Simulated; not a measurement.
Single-point calculation of C8H14S3Zr

System: C8H14S3Zr (ZrCp(SMe)3), multiplicity 3.
Method: ROKS PBE-d3bj/def2-SVPD.

The geometry comes from this level: PBE-D4/def2-SVP.

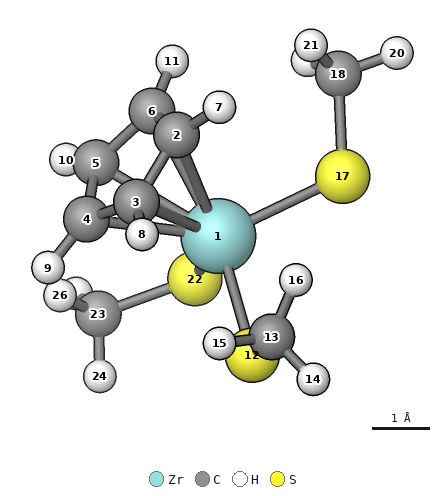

*The structure as given in the input (ball-and-stick view, seen at a tilt; atoms are numbered from 1 in the order of the input). Sticks mark near contacts.*

Bond lengths as drawn: C–C 1.42 to 1.43 Å, C–H 1.10 to 1.11 Å, C–S 1.84 Å, C–Zr 2.51 to 2.53 Å and S–Zr 2.45 Å.

Input:
```yaml
crystal:
  periodic: [false, false, false]
  atoms:
    - {symbol: Zr, position_ang: [0.020179, -0.102524, -0.645199]}
    - {symbol: C, position_ang: [-0.363955, 1.089031, 1.551529]}
    - {symbol: C, position_ang: [0.988094, 0.636473, 1.549645]}
    - {symbol: C, position_ang: [0.972989, -0.793426, 1.576192]}
    - {symbol: C, position_ang: [-0.385740, -1.221732, 1.589758]}
    - {symbol: C, position_ang: [-1.212413, -0.058351, 1.565439]}
    - {symbol: H, position_ang: [-0.693539, 2.135491, 1.528715]}
    - {symbol: H, position_ang: [1.882534, 1.270347, 1.546952]}
    - {symbol: H, position_ang: [1.859576, -1.441012, 1.576552]}
    - {symbol: H, position_ang: [-0.740218, -2.259270, 1.608226]}
    - {symbol: H, position_ang: [-2.309305, -0.051598, 1.563484]}
    - {symbol: S, position_ang: [2.060882, 0.597053, -1.799064]}
    - {symbol: C, position_ang: [2.581444, 2.229759, -1.131078]}
    - {symbol: H, position_ang: [3.119023, 2.765947, -1.938104]}
    - {symbol: H, position_ang: [3.274478, 2.094082, -0.276208]}
    - {symbol: H, position_ang: [1.712852, 2.842608, -0.819725]}
    - {symbol: S, position_ang: [-1.588469, 1.412266, -1.698190]}
    - {symbol: C, position_ang: [-3.153416, 1.579104, -0.753599]}
    - {symbol: H, position_ang: [-3.640586, 0.595551, -0.612317]}
    - {symbol: H, position_ang: [-3.831838, 2.229762, -1.337979]}
    - {symbol: H, position_ang: [-2.974605, 2.051779, 0.232182]}
    - {symbol: S, position_ang: [-0.389342, -2.265959, -1.711352]}
    - {symbol: C, position_ang: [0.556881, -3.617882, -0.904884]}
    - {symbol: H, position_ang: [1.428017, -3.868108, -1.540816]}
    - {symbol: H, position_ang: [-0.094586, -4.509448, -0.822566]}
    - {symbol: H, position_ang: [0.921056, -3.339941, 0.102395]}
basis:
  gaussian: {orbitals: def2-SVPD}
magnetization: {spin_polarized: false, initial_magnetization: 2}
hamiltonian: {xc: {name: PBE}, dispersion: d3bj}
scf: {omitted_lower_state_checks: [starts]}
```

Hardware: 2 CPU threads, shared host.

Command:
```bash
dft run in.yaml --threads 2 --pin off --events-out ev --progress --plain --max-ram 22528MiB --backend cuda --devices 0, --max-vram 18GiB
```

The program's output:
```
Functional definition: PBE
  name "PBE"
  cite "Perdew, Burke & Ernzerhof, Phys. Rev. Lett. 77, 3865 (1996) doi:10.1103/PhysRevLett.77.3865"
  parent pbe
  parameter kappa = 0.804
  parameter beta = 0.06672455060314922
  exchange = pbe_x(kappa = kappa, mu = beta*pi^2/3)
  correlation = pbe_c(beta = beta)
these checks for a lower state are left out or cut short: starts
3336 factors; their error is unknown
mean field evaluation 1: about -42242.7737 eV, gradient 1.0e2 eV
mean field evaluation 2: about -41945.0128 eV, gradient 3.1e2 eV
mean field evaluation 4: about -42256.2352 eV, gradient 7.0e1 eV
mean field evaluation 8: about -42269.0684 eV, gradient 2.2e1 eV
mean field evaluation 16: about -42271.4459 eV, gradient 9.2e0 eV
mean field evaluation 32: about -42271.8574 eV, gradient 2.2e-4 eV
mean field -42271.85736621 eV, -1553.4621053142 hartree, gradient 2.7e-6 eV, S^2 2.000000; 0 other end points of the search recorded, 0 dependent functions left out
reference -42271.85746648 eV, -1553.4621089991 hartree; 62, 60 occupied and 325, 327 virtual orbitals, 3336 factors
Total energy: -42272.83998307 eV, -1553.4982158177 hartree
Checks for a lower state left out: starts
```

Summary:

```json
{"quantity": "outcome", "value": "converged"}
{"quantity": "total energy", "value": "−42272.8400 eV"}
{"quantity": "mean-field energy", "value": "−42271.8575 eV"}
{"quantity": "dispersion energy", "value": "−0.9825 eV"}
{"quantity": "⟨S²⟩", "value": "2.000"}
{"quantity": "SCF solution under orbital rotations", "value": "stable"}
{"quantity": "wall time", "value": "11 s (CPU time 9.6 s)"}
{"quantity": "peak memory", "value": "1.1 GiB"}
```

Hardware: one NVIDIA H100 GPU, with 2 threads of AMD EPYC 7R13. The machine and GPU were shared with other jobs. The program was a development build.
